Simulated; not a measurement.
# Where a muon stops in CdF₂, and what it shows

A positive muon was put into CdF₂ as a hydrogen nucleus and the atoms around it relaxed (PBE, 25 atoms, positive charge). The curve is the spin polarisation of such muons in a powder without a field. Only the two nearest nuclei were taken into account, and all of them at rest. The muon's own zero-point motion, large for so light a particle, is left out.

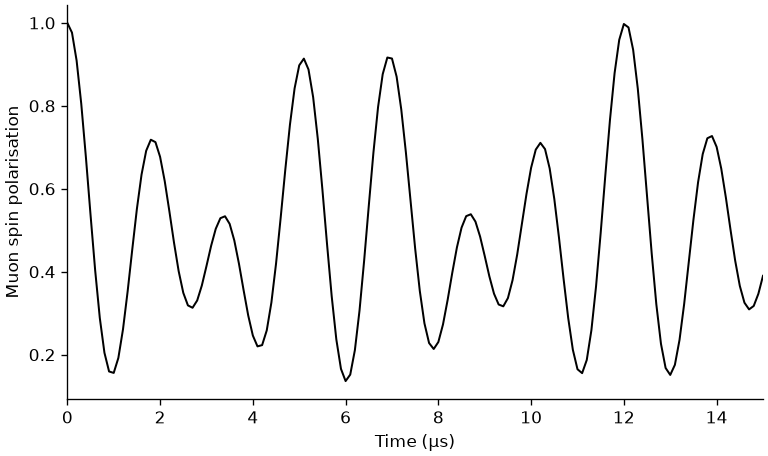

The relaxed muon sits 1.14 Å from two ¹⁹F nuclei. This is the F–µ–F state, in which the muon draws two fluoride ions towards itself. The polarisation falls to 0.16 at 1.0 µs and then oscillates. How fast it does so depends on 1/r³, through a dipolar frequency of 0.245 MHz for the nearest nucleus. The muon was started from two positions. Both led to the same energy to within 3 meV.

Unless a measurement is named, the values are calculated.

What the underlying runs cost (relaxation of atoms and fields at the nuclei, PBE, Cd8HF16, 25 atoms, charge +1, k-mesh 2×2×2, cutoff 420 eV): 2 runs, 34 s to 2.5 min each, on 2 threads of Arm Neoverse V2, shared host.
